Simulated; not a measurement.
System: Eu (Im-3m), space group Im-3m.

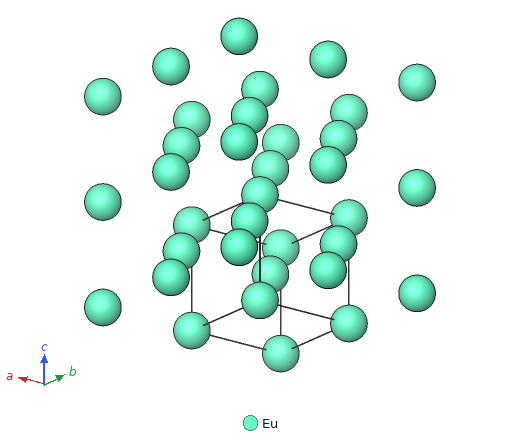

The structure (europium green). 2×2×2 conventional cells are drawn. Some periodic images of atoms are drawn too.

Symmetry: Im-3m, No. 229, cubic system. Conventional cell: a = 4.383 Å, b = 4.383 Å, c = 4.383 Å, α = 90.00°, β = 90.00°, γ = 90.00°. Eu has 8 Eu at 3.80 Å nearest.

```
Eu
1.0
    -2.19169    2.19169    2.19169
     2.19169   -2.19169    2.19169
     2.19169    2.19169   -2.19169
Eu
1
Direct
  0.00000 0.00000 0.00000
```

Computed with an electronic-structure code: DFT PBE, scalar-relativistic, plane waves, PAW. Settings: cutoff 420 eV, 9×9×9 k-mesh, Gaussian occupations, smearing width 0.15 eV, collinear spin, 16×16×16 scattering mesh, 3×3×3 q-mesh, starting moments 7.74 μB. The run is spin-polarised.

Phonon-limited, linearised Boltzmann equation on a 16x16x16 mesh.

Q: What does the calculation give for the resistivity against temperature?

Above the Debye range the phonon population grows as T, and so does the scattering: the resistivity is close to linear in T. The resistivity, along x is 39.8 μΩ cm at 300 K, going as T^0.9 above 200 K.

Table of resistivity, along x by temperature:

| temperature (K) | resistivity, along x (μΩ cm) |
| --- | --- |
| 20 | 1.05 |
| 50 | 5.70 |
| 80 | 10.2 |
| 100 | 13.0 |
| 150 | 19.9 |
| 200 | 26.7 |
| 273 | 36.3 |
| 300 | 39.8 |
| 400 | 52.3 |
| 500 | 64.2 |
| 600 | 75.5 |
| 800 | 97.0 |

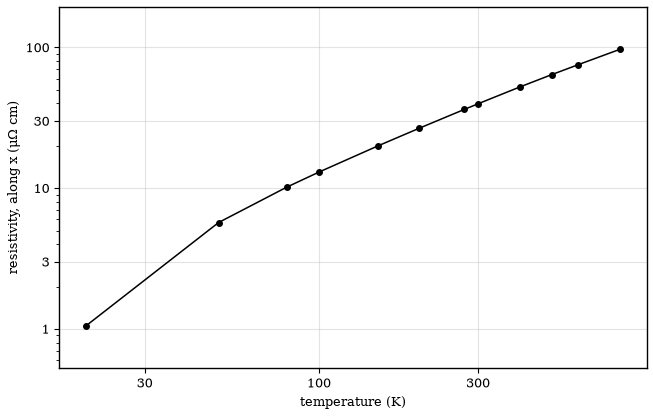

Resistivity, along x, plotted against temperature.

Run time: 4 min on 4 threads of Arm Neoverse V2, shared host (DFPT phonons and electron-phonon coupling, PBE, spin-polarised, Eu, 1 atom, k-mesh 9×9×9, cutoff 420 eV, q-mesh 3×3×3, dense mesh 16×16×16).

[Logs are printed without paths, hosts, clocks, repeated set-up lines and the standing remarks that a program may print on its own settings, such as how far it seeks lower states.]

[Hosts, paths, dates, database ids (printed as entryN), source tags and the programs' standing remarks are cut or masked in the printed files.]
